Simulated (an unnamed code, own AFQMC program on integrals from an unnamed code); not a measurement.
# CH₂Ge (singlet): AFQMC on the coupled-cluster ladder at distance Ge1–C2 = 1.417 Å, cc-pVDZ

Aim: compute CH₂Ge (singlet) with auxiliary-field quantum Monte Carlo on the same integrals as coupled cluster, and set the energies side by side.

The runs use the unnamed code, Gaussian basis, and an in-house AFQMC program on its integrals; all values are calculated; cc-pVDZ, frozen cores.

To be run: PBE (unrestricted); r2SCAN (unrestricted); PBE0 (unrestricted); B3LYP (unrestricted); wB97M-V (unrestricted); B2PLYP (unrestricted); CCSD(T) on RHF; CCSDT(Q) on RHF; Phaseless AFQMC, CISD trial on RHF; Phaseless AFQMC, single-determinant trial on RHF; Free-projection AFQMC, CISD trial on RHF; Phaseless AFQMC, single-determinant trial on RHF; UHF.

5 further runs of the same task are left out: 5 that didn't finish.

### 1 The geometry

The geometry derives from a PBE0/def2-TZVP stationary point (not a proven minimum). One bond is set to the value named and the two fragments are kept rigid. No spin-orbit coupling is included. The filled d shell of Ge may be among the frozen orbitals whatever the setting's name suggests; the logs give the count.

4 atoms, charge 0, spin multiplicity 1.

Atoms are counted from 1 here; the program's logs count them from 0.

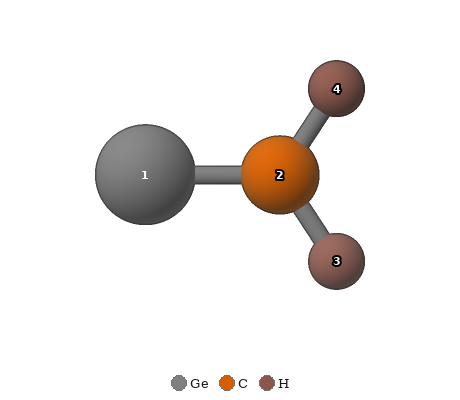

The geometry (germanium grey, carbon orange, hydrogen brown); atoms are numbered from 1 in the order of the file.

As a file:

```mol
CH2Ge
  3D, bonds by distance, orders not assigned

  4  3  0  0  0  0  0  0  0  0999 V2000
    0.0000    0.0000    0.2432 Ge  0  0
    0.0000    0.0000   -1.1738 C   0  0
    0.0000   -0.9122   -1.7694 H   0  0
    0.0000    0.9122   -1.7694 H   0  0
  1  2  8  0
  2  3  8  0
  2  4  8  0
M  END
```

### 2 PBE (unrestricted)

Input file in.yaml:

```yaml
crystal:
  periodic: [false, false, false]
  atoms:
    - {symbol: Ge, position_ang: [0.000000, 0.000000, 0.243189]}
    - {symbol: C, position_ang: [0.000000, 0.000000, -1.173811]}
    - {symbol: H, position_ang: [0.000000, -0.912198, -1.769408]}
    - {symbol: H, position_ang: [0.000000, 0.912198, -1.769408]}
basis:
  gaussian: {orbitals: cc-pVDZ}
magnetization: {spin_polarized: true, initial_magnetization: 0}
hamiltonian: {xc: {name: PBE}}
output: {orbitals: {seedname: orbitals}}
```

The run is started by

```console
$ dft run in.yaml --threads 1 --pin off --events-out ev --progress --plain --max-ram 1382MiB
```

Standard output:

```text
Functional definition: PBE
  name "PBE"
  cite "Perdew, Burke & Ernzerhof, Phys. Rev. Lett. 77, 3865 (1996) doi:10.1103/PhysRevLett.77.3865"
  parent pbe
  parameter kappa = 0.804
  parameter beta = 0.06672455060314922
  exchange = pbe_x(kappa = kappa, mu = beta*pi^2/3)
  correlation = pbe_c(beta = beta)
671 factors; their error is unknown
mean field evaluation 1: about -57558.2802 eV, gradient 5.1e1 eV
mean field evaluation 2: about -57518.3077 eV, gradient 8.4e1 eV
mean field evaluation 4: about -57570.6503 eV, gradient 6.7e0 eV
mean field evaluation 8: about -57570.9753 eV, gradient 3.0e-2 eV
mean field -57570.96533447 eV, -2115.6939530400 hartree, gradient 5.4e-5 eV, S^2 0.000000; 0 other end points of the search recorded, 0 dependent functions left out
reference -57570.96535869 eV, -2115.6939539298 hartree; 20, 20 occupied and 31, 31 virtual orbitals, 671 factors
Total energy: -57570.96535869 eV, -2115.6939539298 hartree
```

Wall time 0.87 s (1 thread of Intel Xeon Platinum 8488C (Sapphire Rapids), shared host).

From the report: ⟨S²⟩ of the determinant 0.000 (pure singlet: 0.00).

### 3 r2SCAN (unrestricted)

Changes to in.yaml since step 2:

```diff
@@ -10,3 +10,2 @@
 magnetization: {spin_polarized: true, initial_magnetization: 0}
-hamiltonian: {xc: {name: PBE}}
-output: {orbitals: {seedname: orbitals}}
+hamiltonian: {xc: {name: r2SCAN}}
```

Launched as before.

Standard output:

```text
Functional definition: r2SCAN
  name "r2SCAN"
  cite "Furness, Kaplan, Ning, Perdew & Sun, J. Phys. Chem. Lett. 11, 8208 (2020) doi:10.1021/acs.jpclett.0c02405"
  cite "Furness, Kaplan, Ning, Perdew & Sun, J. Phys. Chem. Lett. 11, 9248 (2020) doi:10.1021/acs.jpclett.0c03077"
  parent r2scan
  parameter k0 = 0.174
  parameter k1 = 0.065
  parameter a1 = 4.9479
  exchange = r2scan_x(k0 = k0, k1 = k1, a1 = a1)
  correlation = r2scan_c
671 factors; their error is unknown
mean field evaluation 1: about -57569.7748 eV, gradient 4.6e1 eV
mean field evaluation 2: about -57544.3428 eV, gradient 7.2e1 eV
mean field evaluation 4: about -57579.9153 eV, gradient 4.5e0 eV
mean field evaluation 8: about -57580.0416 eV, gradient 1.7e-2 eV
mean field evaluation 16: about -57578.7965 eV, gradient 5.0e0 eV
mean field -57580.04160961 eV, -2116.0274999993 hartree, gradient 3.3e-5 eV, S^2 0.000000; 1 other end points of the search recorded, 0 dependent functions left out
reference -57580.04161779 eV, -2116.0275002997 hartree; 20, 20 occupied and 31, 31 virtual orbitals, 671 factors
Total energy: -57580.04161779 eV, -2116.0275002997 hartree
```

Run time: 2 s. Hardware: 1 thread of Intel Xeon Platinum 8488C (Sapphire Rapids), shared host.

From the report: ⟨S²⟩ of the determinant 0.000 (pure singlet: 0.00).

### 4 PBE0 (unrestricted)

Changes to in.yaml since step 3:

```diff
@@ -10,2 +10,3 @@
 magnetization: {spin_polarized: true, initial_magnetization: 0}
-hamiltonian: {xc: {name: r2SCAN}}
+hamiltonian: {xc: {name: PBE0}}
+output: {orbitals: {seedname: orbitals}}
```

Same command.

Standard output:

```text
Functional definition: PBE0
  name "PBE0"
  cite "Adamo & Barone, J. Chem. Phys. 110, 6158 (1999) doi:10.1063/1.478522"
  cite "Perdew, Burke & Ernzerhof, Phys. Rev. Lett. 77, 3865 (1996) doi:10.1103/PhysRevLett.77.3865"
  parent pbe
  parameter a = 0.25
  parameter kappa = 0.804
  parameter beta = 0.06672455060314922
  exchange = (1 - a)*pbe_x(kappa = kappa, mu = beta*pi^2/3) + a*exact_x
  correlation = pbe_c(beta = beta)
547 factors; integrals over basis functions are off by at most 9.4e-4 eV
mean field evaluation 1: about -57564.2561 eV, gradient 4.2e1 eV
mean field evaluation 2: about -57552.1631 eV, gradient 5.7e1 eV
mean field evaluation 4: about -57572.5319 eV, gradient 2.0e0 eV
mean field evaluation 8: about -57572.5981 eV, gradient 6.7e-2 eV
mean field evaluation 16: about -57571.2845 eV, gradient 4.8e0 eV
mean field -57572.59813968 eV, -2115.7539575247 hartree, gradient 2.4e-5 eV, S^2 0.000000; 1 other end points of the search recorded, 0 dependent functions left out
reference -57572.59815840 eV, -2115.7539582127 hartree; 20, 20 occupied and 31, 31 virtual orbitals, 547 factors
Total energy: -57572.59815840 eV, -2115.7539582127 hartree
```

Run time: 1.5 s. Hardware: 1 thread of Intel Xeon Platinum 8488C (Sapphire Rapids), shared host.

From the report: ⟨S²⟩ of the determinant 0.000 (pure singlet: 0.00).

### 5 B3LYP (unrestricted)

Changes to in.yaml since step 4:

```diff
@@ -10,3 +10,2 @@
 magnetization: {spin_polarized: true, initial_magnetization: 0}
-hamiltonian: {xc: {name: PBE0}}
-output: {orbitals: {seedname: orbitals}}
+hamiltonian: {xc: {name: B3LYP}}
```

Same command.

Standard output:

```text
Functional definition: B3LYP
  name "B3LYP"
  cite "Stephens, Devlin, Chabalowski & Frisch, J. Phys. Chem. 98, 11623 (1994) doi:10.1021/j100096a001"
  cite "Becke, Phys. Rev. A 38, 3098 (1988) doi:10.1103/PhysRevA.38.3098"
  cite "Lee, Yang & Parr, Phys. Rev. B 37, 785 (1988) doi:10.1103/PhysRevB.37.785"
  cite "Vosko, Wilk & Nusair, Can. J. Phys. 58, 1200 (1980) doi:10.1139/p80-159"
  parameter a0 = 0.2
  parameter ax = 0.72
  parameter ac = 0.81
  exchange = (1 - a0 - ax)*slater_x + ax*b88_x + a0*exact_x
  correlation = (1 - ac)*vwn_rpa_c + ac*lyp_c
547 factors; integrals over basis functions are off by at most 9.4e-4 eV
mean field evaluation 1: about -57572.5735 eV, gradient 4.5e1 eV
mean field evaluation 2: about -57554.5364 eV, gradient 6.5e1 eV
mean field evaluation 4: about -57582.3206 eV, gradient 2.6e0 eV
mean field evaluation 8: about -57582.4004 eV, gradient 8.3e-2 eV
mean field evaluation 16: about -57582.4005 eV, gradient 1.8e-5 eV
mean field -57582.40045850 eV, -2116.1141860968 hartree, gradient 1.8e-5 eV, S^2 0.000000; 0 other end points of the search recorded, 0 dependent functions left out
reference -57582.40062741 eV, -2116.1141923042 hartree; 20, 20 occupied and 31, 31 virtual orbitals, 547 factors
Total energy: -57582.40062741 eV, -2116.1141923042 hartree
```

It took 1.3 s on 1 thread of Intel Xeon Platinum 8488C (Sapphire Rapids), shared host.

From the report: ⟨S²⟩ of the determinant 0.000 (pure singlet: 0.00).

### 6 wB97M-V (unrestricted)

Changes to in.yaml since step 5:

```diff
@@ -10,2 +10,3 @@
 magnetization: {spin_polarized: true, initial_magnetization: 0}
-hamiltonian: {xc: {name: B3LYP}}
+hamiltonian: {xc: {name: wB97M-V}}
+output: {orbitals: {seedname: orbitals}}
```

Same command.

Standard output:

```text
Functional definition: wB97M-V
  name "wB97M-V"
  cite "Mardirossian & Head-Gordon, J. Chem. Phys. 144, 214110 (2016) doi:10.1063/1.4952647"
  cite "Becke, J. Chem. Phys. 107, 8554 (1997) doi:10.1063/1.475007"
  cite "Vydrov & Van Voorhis, J. Chem. Phys. 133, 244103 (2010) doi:10.1063/1.3521275"
  # Of w^i u^j: cxij and so on, Table III.
  parameter omega = 0.3/bohr
  parameter cx = 0.15
  parameter cx01 = 1.007
  parameter cx10 = 0.259
  parameter css00 = 0.443
  parameter css04 = -1.437
  parameter css10 = -4.535
  parameter css20 = -3.390
  parameter css43 = 4.278
  parameter cos00 = 1.000
  parameter cos10 = 1.358
  parameter cos20 = 2.924
  parameter cos21 = -8.812
  parameter cos60 = -1.390
  parameter cos61 = 9.142
  parameter b = 6.0
  parameter c = 0.01
  gx(w, u) = 1 - cx + cx01*u + cx10*w
  gss(w, u) = css00 + css04*u^4 + css10*w + css20*w^2 + css43*w^4*u^3
  gos(w, u) = cos00 + cos10*w + (cos20 + cos21*u)*w^2 + (cos60 + cos61*u)*w^6
  exchange = spin_sum(e_x_unif_sr(omega)*gx(b97_w, b97_u_x)) + cx*exact_x_sr(omega) + exact_x_lr(omega)
  correlation = spin_sum(e_c_pw_mod_same_spin*gss(b97_w, b97_u_same))
      + integral(e_c_pw_mod_opposite_spin*gos(b97_w_opposite, b97_u_opposite)) + vv10(b, c)
547 factors; integrals over basis functions are off by at most 9.4e-4 eV
161 factors; integrals over basis functions are off by at most 4.7e-6 eV
mean field evaluation 1: about -57572.4559 eV, gradient 3.3e1 eV
mean field evaluation 2: about -57572.8619 eV, gradient 3.0e1 eV
mean field evaluation 4: about -57577.4606 eV, gradient 4.5e-1 eV
mean field evaluation 8: about -57577.4879 eV, gradient 3.2e-2 eV
mean field evaluation 16: about -57577.4879 eV, gradient 4.0e-5 eV
mean field -57577.48792783 eV, -2115.9336539249 hartree, gradient 4.0e-5 eV, S^2 0.000000; 0 other end points of the search recorded, 0 dependent functions left out
reference -57577.48795717 eV, -2115.9336550028 hartree; 20, 20 occupied and 31, 31 virtual orbitals, 547 factors
Total energy: -57577.48795717 eV, -2115.9336550028 hartree
```

Run time: 4.2 s. Hardware: 1 thread of Intel Xeon Platinum 8488C (Sapphire Rapids), shared host.

From the report: ⟨S²⟩ of the determinant 0.000 (pure singlet: 0.00).

### 7 B2PLYP (unrestricted)

Changes to in.yaml since step 6:

```diff
@@ -10,3 +10,3 @@
 magnetization: {spin_polarized: true, initial_magnetization: 0}
-hamiltonian: {xc: {name: wB97M-V}}
-output: {orbitals: {seedname: orbitals}}
+hamiltonian: {xc: {name: B2PLYP}}
+correlation: {electrons: outside_noble_gas}
```

Same command.

Standard output:

```text
Functional definition: B2PLYP
  name "B2PLYP"
  cite "Grimme, J. Chem. Phys. 124, 034108 (2006) doi:10.1063/1.2148954"
  cite "Becke, Phys. Rev. A 38, 3098 (1988) doi:10.1103/PhysRevA.38.3098"
  cite "Lee, Yang & Parr, Phys. Rev. B 37, 785 (1988) doi:10.1103/PhysRevB.37.785"
  parameter a = 0.53
  parameter c = 0.27
  exchange = (1 - a)*b88_x + a*exact_x
  correlation = (1 - c)*lyp_c + c*(mp2_os + mp2_ss)
547 factors; integrals over basis functions are off by at most 9.4e-4 eV
mean field evaluation 1: about -57561.0494 eV, gradient 3.4e1 eV
mean field evaluation 2: about -57561.0495 eV, gradient 3.4e1 eV
mean field evaluation 4: about -57566.4865 eV, gradient 2.2e0 eV
mean field evaluation 8: about -57566.5228 eV, gradient 2.8e-2 eV
mean field evaluation 16: about -57566.5228 eV, gradient 8.9e-7 eV
mean field -57566.52280374 eV, -2115.5306930468 hartree, gradient 7.5e-7 eV, S^2 0.000000; 2 other end points of the search recorded, 0 dependent functions left out
15 core orbitals not correlated: weight in the atoms' cores, before any rotation towards them, 0.988 or more for the frozen orbitals, at most 0.008 for the correlated occupied ones
reference -57566.52291325 eV, -2115.5306970713 hartree; 5, 5 occupied and 31, 31 virtual orbitals, 547 factors
second order -6.91256610 eV of doubles, -0.00000000 eV of singles
Total energy: -57568.38930610 eV, -2115.5992857434 hartree
```

Wall time 1.8 s (1 thread of Intel Xeon Platinum 8488C (Sapphire Rapids), shared host).

From the report: ⟨S²⟩ of the determinant 0.000 (pure singlet: 0.00).

### 8 CCSD(T) on RHF

Changes to in.yaml since step 7:

```diff
@@ -9,4 +9,3 @@
   gaussian: {orbitals: cc-pVDZ}
-magnetization: {spin_polarized: true, initial_magnetization: 0}
-hamiltonian: {xc: {name: B2PLYP}}
-correlation: {electrons: outside_noble_gas}
+magnetization: {spin_polarized: false}
+correlation: {method: ccsd_t, electrons: outside_noble_gas, hamiltonian_folder: ham}
```

The command is unchanged.

Standard output:

```text
Functional definition: HF
  name "HF"
  cite "Fock, Z. Phys. 61, 126 (1930) doi:10.1007/BF01340294"
  parent pbe
  exchange = exact_x
  correlation = 0
547 factors; integrals over basis functions are off by at most 9.4e-4 eV
mean field evaluation 1: about -57526.5422 eV, gradient 3.1e1 eV
mean field evaluation 2: about -57526.5456 eV, gradient 3.1e1 eV
mean field evaluation 4: about -57528.9079 eV, gradient 2.1e0 eV
mean field evaluation 8: about -57528.9401 eV, gradient 5.2e-2 eV
mean field evaluation 16: about -57528.9351 eV, gradient 5.3e-1 eV
mean field -57528.94007727 eV, -2114.1495533237 hartree, gradient 1.9e-6 eV, S^2 0.000000; 0 other end points of the search recorded, 0 dependent functions left out
15 core orbitals not correlated: weight in the atoms' cores, before any rotation towards them, 0.991 or more for the frozen orbitals, at most 0.007 for the correlated occupied ones
reference -57528.94007727 eV, -2114.1495533237 hartree; 5, 5 occupied and 31, 31 virtual orbitals, 547 factors
second order -5.55752686 eV of doubles, -0.00000000 eV of singles
cycle   1  -6.00372652 eV  change   -4.5e-1 eV  update   6.4e-2
cycle   2  -6.22251550 eV  change   -2.2e-1 eV  update   2.3e-2
cycle   3  -6.24847731 eV  change   -2.6e-2 eV  update   7.8e-3
cycle   4  -6.24748475 eV  change    9.9e-4 eV  update   2.4e-3
cycle   5  -6.24763996 eV  change   -1.6e-4 eV  update   7.4e-4
cycle   6  -6.24752095 eV  change    1.2e-4 eV  update   2.5e-4
cycle   7  -6.24754935 eV  change   -2.8e-5 eV  update   6.1e-5
cycle   8  -6.24754899 eV  change    3.6e-7 eV  update   1.4e-5
cycle   9  -6.24754636 eV  change    2.6e-6 eV  update   3.6e-6
perturbative correction -0.19906364 eV, -0.0073154537 hartree
Total energy: -57535.38668727 eV, -2114.3864618714 hartree
```

Wall time 0.69 s (1 thread of Intel Xeon Platinum 8488C (Sapphire Rapids), shared host).

From the report: correlation -6.4466 eV; T1 0.011; largest double amplitude 0.09.

This run also writes the integrals to the folder ham.

### 9 CCSDT(Q) on RHF

Changes to in.yaml since step 8:

```diff
@@ -10,2 +10,2 @@
 magnetization: {spin_polarized: false}
-correlation: {method: ccsd_t, electrons: outside_noble_gas, hamiltonian_folder: ham}
+correlation: {method: ccsdt_q, electrons: outside_noble_gas}
```

Launched as before.

Standard output:

```text
Functional definition: HF
  name "HF"
  cite "Fock, Z. Phys. 61, 126 (1930) doi:10.1007/BF01340294"
  parent pbe
  exchange = exact_x
  correlation = 0
989 factors; integrals over basis functions are off by at most 2.1e-7 eV
mean field evaluation 1: about -57526.5061 eV, gradient 3.1e1 eV
mean field evaluation 2: about -57526.5584 eV, gradient 3.1e1 eV
mean field evaluation 4: about -57528.9052 eV, gradient 2.1e0 eV
mean field evaluation 8: about -57528.9403 eV, gradient 3.1e-4 eV
mean field evaluation 16: about -57528.9374 eV, gradient 6.2e-1 eV
mean field -57528.94031468 eV, -2114.1495620481 hartree, gradient 2.0e-6 eV, S^2 0.000000; 0 other end points of the search recorded, 0 dependent functions left out
15 core orbitals not correlated: weight in the atoms' cores, before any rotation towards them, 0.991 or more for the frozen orbitals, at most 0.007 for the correlated occupied ones
reference -57528.94031468 eV, -2114.1495620481 hartree; 5, 5 occupied and 31, 31 virtual orbitals, 989 factors
second order -5.55756019 eV of doubles, -0.00000000 eV of singles
cycle   1  -6.00373792 eV  change   -4.5e-1 eV  update   7.5e-2
cycle   2  -6.37181472 eV  change   -3.7e-1 eV  update   3.3e-2
cycle   3  -6.47700269 eV  change   -1.1e-1 eV  update   1.6e-2
cycle   4  -6.46372045 eV  change    1.3e-2 eV  update   4.9e-3
cycle   5  -6.46308240 eV  change    6.4e-4 eV  update   2.5e-3
cycle   6  -6.46485426 eV  change   -1.8e-3 eV  update   8.1e-4
cycle   7  -6.46466466 eV  change    1.9e-4 eV  update   3.3e-4
cycle   8  -6.46450084 eV  change    1.6e-4 eV  update   1.4e-4
cycle   9  -6.46460596 eV  change   -1.1e-4 eV  update   4.9e-5
cycle  10  -6.46455954 eV  change    4.6e-5 eV  update   1.8e-5
cycle  11  -6.46456367 eV  change   -4.1e-6 eV  update   7.1e-6
cycle  12  -6.46456398 eV  change   -3.1e-7 eV  update   2.3e-6
cycle  13  -6.46456633 eV  change   -2.3e-6 eV  update   9.8e-7
cycle  14  -6.46456756 eV  change   -1.2e-6 eV  update   3.2e-7
cycle  15  -6.46456769 eV  change   -1.4e-7 eV  update   1.2e-7
perturbative correction -0.01488793 eV, -0.0005471215 hartree
Total energy: -57535.41977030 eV, -2114.3876776504 hartree
```

Wall time 3.2 s (1 thread of Intel Xeon Platinum 8488C (Sapphire Rapids), shared host).

From the report: correlation -6.4795 eV; T1 0.012; largest double amplitude 0.10.

### 10 Phaseless AFQMC, CISD trial on RHF

It reads the integrals that the CCSD(T) run on this determinant wrote.

The run is started by

```console
$ afqmc ham --method phaseless --trial cisd --walkers 70 --populations 1 --least-time 40 --time-step 0.005 --steps-per-block 50 --equilibration-blocks 28 --max-blocks 300 --target-error 0.00038 --factor-cut 1e-05 --seed 5496 --release-times 0.24,0.51,0.99,1.62,2.4 --release-step 0.03 --release-every 4 --taylor-order 6
```

Standard output:

```text
orbitals 36  electrons 5 5  factors 302 of 547
reference energy -2114.14955332 Eh
CCSD correlation -0.22959289 Eh in 9 cycles, weight of the determinant in the CISD state 0.8849
energy of the start -2114.379146 Eh
 block  time / (1/Eh)  mean weight  energy / Eh
     1     0.250  0.9998  -2114.376104
     2     0.500  1.0000  -2114.376972
     3     0.750  1.0009  -2114.379151
     4     1.000  1.0000  -2114.380495
     5     1.250  0.9992  -2114.379009
     6     1.500  1.0008  -2114.382711
     7     1.750  1.0028  -2114.383878
     8     2.000  0.9996  -2114.381690
     9     2.250  0.9998  -2114.383080
    10     2.500  0.9993  -2114.383130
    17     4.250  0.9978  -2114.384485
    25     6.250  0.9985  -2114.385854
    33     8.250  0.9995  -2114.385124
    41    10.250  1.0022  -2114.392211
    49    12.250  1.0004  -2114.384647
    57    14.250  0.9996  -2114.384419
    65    16.250  1.0003  -2114.384759
    73    18.250  0.9998  -2114.389488
    81    20.250  1.0015  -2114.386127
    89    22.250  1.0004  -2114.382994
    97    24.250  1.0000  -2114.382688
   105    26.250  0.9975  -2114.391508
   113    28.250  1.0011  -2114.391068
   121    30.250  1.0012  -2114.384604
   129    32.250  1.0012  -2114.385655
   137    34.250  0.9965  -2114.388889
   145    36.250  1.0013  -2114.392807
   153    38.250  1.0009  -2114.387489
   161    40.250  0.9999  -2114.389280
   169    42.250  1.0039  -2114.382776
   177    44.250  1.0004  -2114.385000
   185    46.250  1.0005  -2114.381664
   193    48.250  1.0005  -2114.388143
   201    50.250  1.0013  -2114.387634
   209    52.250  0.9998  -2114.386541
   217    54.250  1.0001  -2114.392617
   225    56.250  0.9975  -2114.385454
   233    58.250  0.9989  -2114.387816
   241    60.250  1.0003  -2114.386500
   249    62.250  0.9981  -2114.389737
   257    64.250  1.0017  -2114.383699
   265    66.250  0.9998  -2114.386654
   273    68.250  1.0001  -2114.387082
   281    70.250  0.9998  -2114.396287
   289    72.250  1.0014  -2114.399973
   297    74.250  0.9985  -2114.385429
   305    76.250  0.9976  -2114.383996
   313    78.250  0.9980  -2114.385258
   321    80.250  0.9997  -2114.396539
blocks merged  error / Eh  count
     1  0.000225  300
     2  0.000278  150
     4  0.000328  75
     8  0.000380  37
    16  0.000455  18
    32  0.000466  9
released: time / (1/Eh)  energy / Eh  error  mean overlap
  0.24  -2114.387222  0.000380  0.9942
  0.51  -2114.387670  0.000381  0.9914
  0.99  -2114.387685  0.000324  0.9829
  1.62  -2114.387650  0.000342  0.9918
  2.40  -2114.387606  0.000501  1.0009
energy -2114.387194 +/- 0.000455 Eh
```

Energy -57535.4066 ± 0.0124 eV. Caveats: constraint bias not in the error.

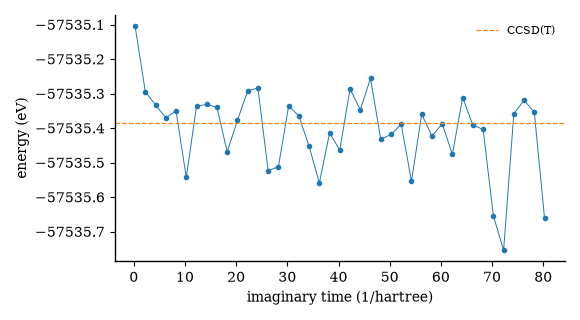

Block energies along the walk.

(Part 1 of 2 ends here.)
